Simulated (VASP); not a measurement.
# Mesh, vacuum, cutoff and functional for a few sheets of WS2, part 3 of 5

How far does the level below the vacuum of a few sheets of WS2 depend on the numerical settings, and how far on the functional?

VASP 6.6.1, plane waves and PAW; the level of theory is named at each step.

So far. Step 9 (Another vacuum, vacuum width 24): Against the base run its depth below the vacuum changes by +0.00 eV and the energy by +0.1 meV an atom.

### Step 10. Comparing the runs

Times are for 4 MPI ranks of Intel Xeon 6975P-C (Granite Rapids), shared host. Results by setting:

| no. | vacuum width | electronic cycles | pressure (GPa) | VBM (eV) | CBM (eV) | gap on the k-mesh (eV) | time | memory (GiB) |
| --- | --- | --- | --- | --- | --- | --- | --- | --- |
| 1 | 5 | 15 | 0.9915 | 4.396 | 5.783 | 1.387 | 4 s | 0.6 |
| 2 | 8 | 18 | 0.8110 | 2.695 | 4.111 | 1.416 | 5 s | 0.63 |
| 3 | 24 | 25 | 0.4233 | -1.147 | 0.2701 | 1.417 | 10 s | 0.85 |

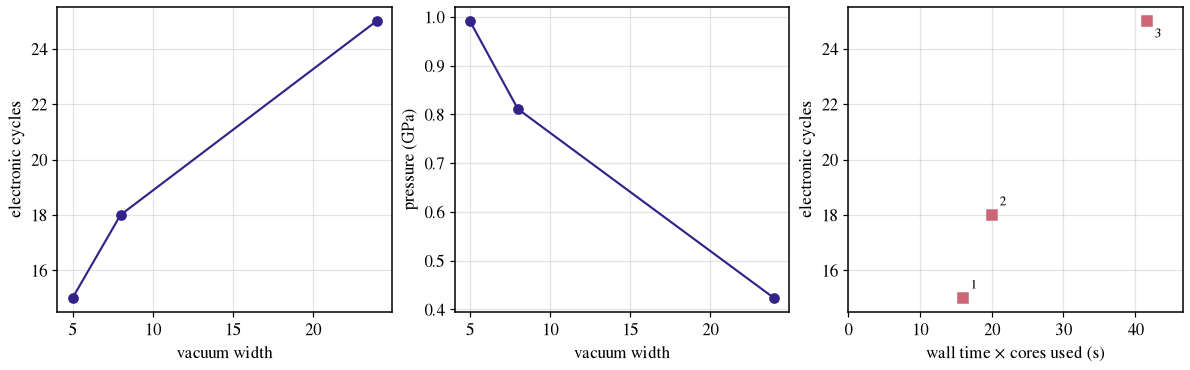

The series as plots; the last panel sets the first result against cost, with the runs numbered as in the table.

### Step 11. A lower cutoff, ENCUT 210

A lower cutoff is cheaper, and the test is whether a potential difference survives it better than the total energy.

Input file INCAR:

```
SYSTEM = WS2
PREC = Normal
ENCUT = 210
EDIFF = 1E-06
NELM = 120
ISMEAR = 0
SIGMA = 0.05
LREAL = .FALSE.
ALGO = Normal
GGA = PE
NBANDS = 24
LASPH = .TRUE.
LORBIT = 11
LWAVE = .FALSE.
LCHARG = .FALSE.
KPAR = 4
IDIPOL = 3
LDIPOL = .TRUE.
DIPOL = 0.5 0.5 0.5
LVHAR = .TRUE.
LVACPOTAV = .TRUE.
```

Input file POSCAR:

```
WS2
1.0
    3.1800000000      0.0000000000      0.0000000000
   -1.5900000000      2.7539607840      0.0000000000
    0.0000000000      0.0000000000     24.3750000000
S W
4 2
Direct
    0.3333333330      0.6666666670      0.6923076920
    0.3333333330      0.6666666670      0.5641025640
    0.6666666670      0.3333333330      0.4358974360
    0.6666666670      0.3333333330      0.3076923080
    0.6666666670      0.3333333330      0.6282051280
    0.3333333330      0.6666666670      0.3717948720
```

Input file KPOINTS:

```
Automatic mesh
0
Gamma
9 9 1
0 0 0
```

The projector-augmented-wave data sets are S and W (PBE family, release 64).

Run with:

```bash
$ mpirun -np 4 vasp_std
```

Log:

```text
[... set-up lines as in an earlier step ...]
 entering main loop
       N       E                     dE             d eps       ncg     rms          rms(c)
DAV:   1     0.152480151744E+03    0.15248E+03   -0.94200E+03   600   0.601E+02
DAV:   2    -0.356906828284E+02   -0.18817E+03   -0.18377E+03   872   0.180E+02
DAV:   3    -0.497718108075E+02   -0.14081E+02   -0.13979E+02   760   0.577E+01
DAV:   4    -0.500964875590E+02   -0.32468E+00   -0.32367E+00   824   0.934E+00
[...]
DAV:  21    -0.472307377250E+02   -0.49109E-05   -0.20553E-07   480   0.146E-03    0.158E-03
DAV:  22    -0.472307389905E+02   -0.12656E-05   -0.61630E-08   368   0.782E-04    0.176E-03
DAV:  23    -0.472307392843E+02   -0.29376E-06   -0.33642E-08   360   0.735E-04
 [... a notice as in an earlier step ...]

   1 F= -.47230739E+02 E0= -.47230739E+02  d E =-.102303E-11
```

Run time: 4.4 s. Hardware: 4 MPI ranks of Intel Xeon 6975P-C (Granite Rapids), shared host; peak memory 0.52 GiB; 15 s of CPU time.

Parts of OUTCAR (step 11):

```text
  Total       -2.9007243     -2.9007243     -2.1249629      0.0000000      0.0000000     -0.0000000
  in kB      -21.7714591    -21.7714591    -15.9489629      0.0000000      0.0000000     -0.0000000
  external PRESSURE =     -19.8306270 kB  Pullay stress =       0.0000000 kB

 POSITION                                       TOTAL-FORCE (eV/Angst)
 -----------------------------------------------------------------------------------
     -0.00000      1.83597     16.87500        -0.000000      0.000000      0.185233
     -0.00000      1.83597     13.75000         0.000000     -0.000000     -0.089893
      1.59000      0.91799     10.62500         0.000000      0.000000      0.089893
      1.59000      0.91799      7.50000        -0.000000      0.000000     -0.185233
      1.59000      0.91799     15.31250        -0.000000      0.000000      0.031961
     -0.00000      1.83597      9.06250         0.000000      0.000000     -0.031961
 -----------------------------------------------------------------------------------
    total drift:                               -0.000000      0.000000     -0.000000

  FREE ENERGIE OF THE ION-ELECTRON SYSTEM (eV)
  ---------------------------------------------------
  free  energy   TOTEN  =       -47.2307392843 eV

  energy  without entropy=      -47.2307392843  energy(sigma->0) =      -47.23073928

[... 1 part as in an earlier step ...]

[... 2 further parts left out ...]
[key lines of the parts left out:]
E-fermi :   0.6305
```

Numbers from this step:

* electronic cycles: 23
* free energy (TOTEN): -47.23 eV
* Fermi energy: 0.6305 eV
* vacuum levels: 5.719, 5.719 eV
* ionisation potentials of the upper and lower face: 5.310, 5.310 eV
* electron affinities of the upper and lower face: 3.897, 3.897 eV
* highest filled level below the vacuum: 5.310 eV
* gap on the k-mesh: 1.413 eV
* least direct gap on the k-mesh: 1.778 eV

Against the base run its depth below the vacuum changes by -0.01 eV and the energy by +28.5 meV an atom.

### Step 12. A lower cutoff, ENCUT 280

INCAR, as its differences from that of step 11:

```diff
@@ -2,3 +2,3 @@
 PREC = Normal
-ENCUT = 210
+ENCUT = 280
 EDIFF = 1E-06
```

POSCAR is that of step 11.

KPOINTS is that of step 11.

Run with:

```bash
$ mpirun -np 4 vasp_std
```

Log:

```text
[... set-up lines as in an earlier step ...]
 entering main loop
       N       E                     dE             d eps       ncg     rms          rms(c)
DAV:   1     0.183553107811E+03    0.18355E+03   -0.10574E+04   592   0.745E+02
DAV:   2    -0.322695207078E+02   -0.21582E+03   -0.20915E+03   856   0.205E+02
DAV:   3    -0.498115006925E+02   -0.17542E+02   -0.17395E+02   760   0.669E+01
DAV:   4    -0.502602786246E+02   -0.44878E+00   -0.44735E+00   856   0.116E+01
[...]
DAV:  21    -0.473496314084E+02   -0.10081E-04   -0.63593E-07   528   0.362E-03    0.543E-03
DAV:  22    -0.473496334652E+02   -0.20568E-05   -0.96472E-08   408   0.132E-03    0.269E-03
DAV:  23    -0.473496342547E+02   -0.78950E-06   -0.47046E-08   368   0.830E-04
 [... a notice as in an earlier step ...]

   1 F= -.47349634E+02 E0= -.47349634E+02  d E =-.209299E-12
```

Run time: 5.8 s. Hardware: 4 MPI ranks; peak memory 0.61 GiB; 20 s of CPU time.

OUTCAR, selected parts (step 12):

```text
  Total        0.0393813      0.0393813      0.9244962      0.0000000     -0.0000000      0.0000000
  in kB        0.2955775      0.2955775      6.9388296      0.0000000     -0.0000000      0.0000000
  external PRESSURE =       2.5099948 kB  Pullay stress =       0.0000000 kB

 POSITION                                       TOTAL-FORCE (eV/Angst)
 -----------------------------------------------------------------------------------
     -0.00000      1.83597     16.87500         0.000000      0.000000      0.168660
     -0.00000      1.83597     13.75000         0.000000      0.000000     -0.069656
      1.59000      0.91799     10.62500         0.000000      0.000000      0.069656
      1.59000      0.91799      7.50000        -0.000000     -0.000000     -0.168660
      1.59000      0.91799     15.31250        -0.000000     -0.000000      0.030943
     -0.00000      1.83597      9.06250         0.000000      0.000000     -0.030943
 -----------------------------------------------------------------------------------
    total drift:                                0.000000     -0.000000     -0.000000

  FREE ENERGIE OF THE ION-ELECTRON SYSTEM (eV)
  ---------------------------------------------------
  free  energy   TOTEN  =       -47.3496342547 eV

  energy  without entropy=      -47.3496342547  energy(sigma->0) =      -47.34963425

[... 1 part as in an earlier step ...]

[... 2 further parts left out ...]
[key lines of the parts left out:]
E-fermi :   0.6240
```

This step gave:

```yaml
free_energy_toten: -47.35 eV
fermi_energy: 0.624 eV
vacuum_levels: 5.709, 5.709 eV
ionisation_potentials_of_the_upper_and_lower_face: 5.315, 5.315 eV
electron_affinities_of_the_upper_and_lower_face: 3.899, 3.899 eV
highest_filled_level_below_the_vacuum: 5.315 eV
gap_on_the_k_mesh: 1.417 eV
least_direct_gap_on_the_k_mesh: 1.770 eV
```

Against the base run its depth below the vacuum changes by -0.00 eV and the energy by +8.7 meV an atom.

### Step 13. Another smearing width, SIGMA 0.02

The width trades sharpness at the Fermi level against the mesh needed.

INCAR, as its differences from that of step 12:

```diff
@@ -2,3 +2,3 @@
 PREC = Normal
-ENCUT = 280
+ENCUT = 350
 EDIFF = 1E-06
@@ -6,3 +6,3 @@
 ISMEAR = 0
-SIGMA = 0.05
+SIGMA = 0.02
 LREAL = .FALSE.
```

POSCAR is that of step 12.

KPOINTS is that of step 12.

Run with:

```bash
$ mpirun -np 4 vasp_std
```

Log:

```text
[... set-up lines as in an earlier step ...]
 entering main loop
       N       E                     dE             d eps       ncg     rms          rms(c)
DAV:   1     0.209178722977E+03    0.20918E+03   -0.11798E+04   576   0.893E+02
DAV:   2    -0.288337332947E+02   -0.23801E+03   -0.23218E+03   864   0.223E+02
DAV:   3    -0.497763602914E+02   -0.20943E+02   -0.20804E+02   768   0.734E+01
[... 2 cycles as in an earlier step ...]
DAV:   6    -0.478220433336E+02    0.24964E+01   -0.11724E+01   840   0.166E+01    0.181E+01
DAV:   7    -0.475421302006E+02    0.27991E+00   -0.34802E+00   776   0.106E+01    0.879E+00
[... 1 cycle as in an earlier step ...]
DAV:   9    -0.474041037132E+02    0.59272E-02   -0.80735E-02   848   0.150E+00    0.503E-01
DAV:  10    -0.474020935218E+02    0.20102E-02   -0.15847E-02   832   0.728E-01    0.441E-01
DAV:  11    -0.474019813628E+02    0.11216E-03   -0.27018E-03   824   0.314E-01    0.120E-01
DAV:  12    -0.474017924747E+02    0.18889E-03   -0.70379E-04   800   0.154E-01    0.839E-02
DAV:  13    -0.474017927947E+02   -0.31995E-06   -0.68822E-05   800   0.451E-02    0.406E-02
DAV:  14    -0.474018503686E+02   -0.57574E-04   -0.11271E-04   728   0.474E-02    0.226E-02
DAV:  15    -0.474018582402E+02   -0.78716E-05   -0.94236E-06   808   0.192E-02    0.232E-02
[... 2 cycles as in an earlier step ...]
DAV:  18    -0.474019437143E+02   -0.77110E-05   -0.72522E-07   528   0.432E-03    0.850E-03
DAV:  19    -0.474019699339E+02   -0.26220E-04   -0.16259E-06   560   0.459E-03    0.823E-03
DAV:  20    -0.474019841564E+02   -0.14223E-04   -0.42487E-07   488   0.310E-03    0.312E-03
DAV:  21    -0.474019984191E+02   -0.14263E-04   -0.75000E-07   528   0.355E-03    0.755E-03
DAV:  22    -0.474020024345E+02   -0.40153E-05   -0.13465E-07   456   0.172E-03    0.499E-03
DAV:  23    -0.474020048639E+02   -0.24294E-05   -0.15016E-07   464   0.140E-03    0.127E-03
DAV:  24    -0.474020055145E+02   -0.65056E-06   -0.45094E-08   384   0.955E-04
 [... a notice as in an earlier step ...]

   1 F= -.47402006E+02 E0= -.47402006E+02  d E =-.166939E-13
```

The job ended after 7.4 s (4 MPI ranks; peak memory 0.74 GiB).

From OUTCAR (step 13):

```text
  Total        0.4641348      0.4641348      1.3882595     -0.0000000      0.0000000      0.0000000
  in kB        3.4835758      3.4835758     10.4196165     -0.0000000      0.0000000      0.0000000
  external PRESSURE =       5.7955894 kB  Pullay stress =       0.0000000 kB

 POSITION                                       TOTAL-FORCE (eV/Angst)
 -----------------------------------------------------------------------------------
     -0.00000      1.83597     16.87500        -0.000000     -0.000000      0.165684
     -0.00000      1.83597     13.75000        -0.000000     -0.000000     -0.074186
      1.59000      0.91799     10.62500        -0.000000      0.000000      0.074186
      1.59000      0.91799      7.50000         0.000000      0.000000     -0.165684
      1.59000      0.91799     15.31250         0.000000      0.000000      0.031991
     -0.00000      1.83597      9.06250         0.000000      0.000000     -0.031991
 -----------------------------------------------------------------------------------
    total drift:                                0.000000     -0.000000     -0.000000

[... 4 parts as in an earlier step ...]

[... 1 further part left out ...]
[key lines of the parts left out:]
E-fermi :   0.4890
```

This step gave:

```
electronic cycles                                 : 24
free energy (TOTEN)                               : -47.40 eV
Fermi energy                                      : 0.489 eV
vacuum levels                                     : 5.71, 5.71 eV
ionisation potentials of the upper and lower face : 5.317, 5.317 eV
electron affinities of the upper and lower face   : 3.900, 3.900 eV
highest filled level below the vacuum             : 5.317 eV
least direct gap on the k-mesh                    : 1.771 eV
```

Against the base run its depth below the vacuum changes by +0.00 eV and the energy by +0.0 meV an atom.

### Step 14. Another smearing width, SIGMA 0.4

INCAR, as its differences from that of step 13:

```diff
@@ -6,3 +6,3 @@
 ISMEAR = 0
-SIGMA = 0.02
+SIGMA = 0.4
 LREAL = .FALSE.
```

POSCAR is that of step 13.

KPOINTS is that of step 13.

Run with:

```bash
$ mpirun -np 4 vasp_std
```

Log:

```text
[... set-up lines as in an earlier step ...]
 entering main loop
       N       E                     dE             d eps       ncg     rms          rms(c)
DAV:   1     0.209107451487E+03    0.20911E+03   -0.11798E+04   576   0.893E+02
DAV:   2    -0.288340272888E+02   -0.23794E+03   -0.23193E+03   864   0.223E+02
DAV:   3    -0.497764265594E+02   -0.20942E+02   -0.20803E+02   768   0.734E+01
DAV:   4    -0.503015102566E+02   -0.52508E+00   -0.52359E+00   832   0.131E+01
[...]
DAV:  22    -0.474020788539E+02   -0.37787E-05   -0.13184E-07   456   0.173E-03    0.506E-03
DAV:  23    -0.474020811652E+02   -0.23113E-05   -0.14107E-07   456   0.137E-03    0.136E-03
DAV:  24    -0.474020818333E+02   -0.66807E-06   -0.46076E-08   368   0.962E-04
 [... a notice as in an earlier step ...]

   1 F= -.47402082E+02 E0= -.47401698E+02  d E =-.767557E-03
```

It took 7.4 s on 4 MPI ranks; peak memory 0.72 GiB; 27 s of CPU time.

From OUTCAR (step 14):

```text
  Total        0.4666577      0.4666577      1.3846043      0.0000000     -0.0000000      0.0000000
  in kB        3.5025110      3.5025110     10.3921821      0.0000000     -0.0000000      0.0000000
  external PRESSURE =       5.7990680 kB  Pullay stress =       0.0000000 kB

 POSITION                                       TOTAL-FORCE (eV/Angst)
 -----------------------------------------------------------------------------------
     -0.00000      1.83597     16.87500         0.000000      0.000000      0.165428
     -0.00000      1.83597     13.75000        -0.000000      0.000000     -0.073679
      1.59000      0.91799     10.62500         0.000000     -0.000000      0.073679
      1.59000      0.91799      7.50000        -0.000000      0.000000     -0.165428
      1.59000      0.91799     15.31250         0.000000      0.000000      0.031537
     -0.00000      1.83597      9.06250         0.000000     -0.000000     -0.031537
 -----------------------------------------------------------------------------------
    total drift:                                0.000000     -0.000000     -0.000000

  FREE ENERGIE OF THE ION-ELECTRON SYSTEM (eV)
  ---------------------------------------------------
  free  energy   TOTEN  =       -47.4020818333 eV

  energy  without entropy=      -47.4013142763  energy(sigma->0) =      -47.40169805

[... 2 parts as in an earlier step ...]

[... 1 further part left out ...]
[key lines of the parts left out:]
E-fermi :   1.0233
```

This step gave:

```
energy at zero smearing : -47.40 eV
Fermi energy            : 1.023 eV
```

Against the base run its depth below the vacuum changes by +0.00 eV and the energy by +0.1 meV an atom.

(Continued in part 4 of 5.)

[Lines on the potential files, build, host, timing and source positions are cut from VASP's logs without a mark.]

[Logs are printed without paths, hosts, clocks, repeated set-up lines and the standing remarks that a program may print on its own settings, such as how far it seeks lower states.]

[Hosts, paths, dates, database ids (printed as entryN), source tags and the programs' standing remarks are cut or masked in the printed files.]

[Runs that stopped without an error message from VASP are left out.]

[In band tables of VASP the shares of atoms and orbitals are scaled to a sum of 1 inside the atoms' spheres.]
